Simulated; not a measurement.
# Energy along a hop: V_O in NbInO₄

An O vacancy in NbInO₄ (P2/c), in a supercell of 96 atoms with charge +2. A path for an O atom between two relaxed sites was found by the nudged elastic band method with three images, the highest of which climbs to the saddle (PBEsol). Points are images; the line only guides the eye.

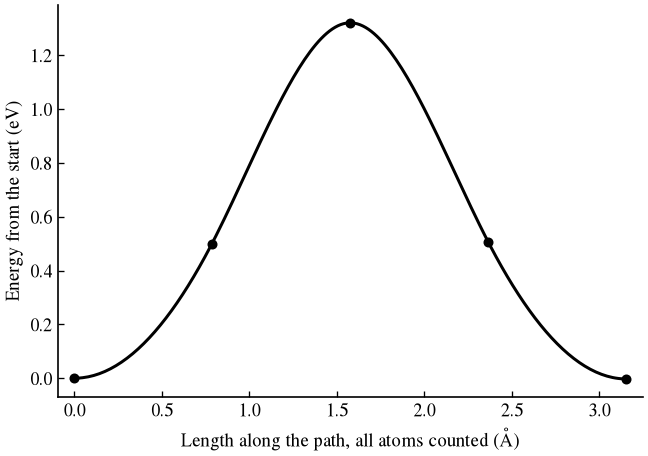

The barrier is 1.32 eV, the same both ways to within 0.01 eV. At the highest image the moving O atom is 1.95 Å from its nearest neighbour, a Nb atom, against 2.01 Å at the start. With an assumed attempt frequency of 10¹³ per second, that means about 48000 hops per second at 800 K. Charged cells stand in a uniform background.

Unless a measurement is named, the values are calculated.

Run time: 15 s on 1 × NVIDIA GB200 (shared by up to 2 runs) with 32 threads of Arm Neoverse V2, shared host (nudged elastic band, PBEsol, Nb16In16O63, 95 atoms, charge +2, k-mesh 1×1×1, cutoff 420 eV).
